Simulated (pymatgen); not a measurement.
# Which form of BaMnP₂O₇?

BaMnP₂O₇ is shown here in two structures: triclinic P1̄ with a = 5.442 Å, b = 7.235 Å, c = 7.589 Å, α = 102.3°, β = 91.1° and γ = 93.7°, and monoclinic P2₁/c with a = 5.645 Å, b = 8.697 Å, c = 14.278 Å and β = 112.9°; both cells were computed by DFT. Both patterns are computed, not measured: kinematic X-ray intensities for Co Kα radiation (1.7903 Å) from 1° to 30°, with B factors of 0.6 to 1.5 Å² and neutral spherical atoms. Lines under 0.5 % of the strongest are left out.

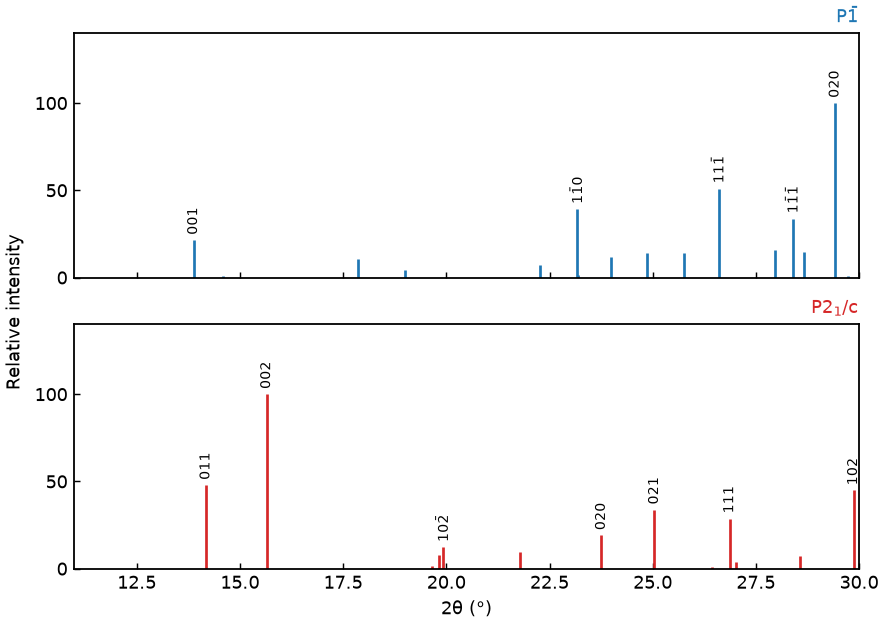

A line at 15.65° (100 %) points to P2₁/c: P1̄ has none within 0.6° of it. The P1̄ form takes 13.2 Å³ an atom, the P2₁/c form 14.7 Å³. The simulation doesn't tell which of the two is stable.

Measured cost of the runs behind these results (pymatgen, X-ray powder pattern, BaMnP2O7): 2 runs, 1.5 s each, on 1 thread of Arm Neoverse V1, shared host.
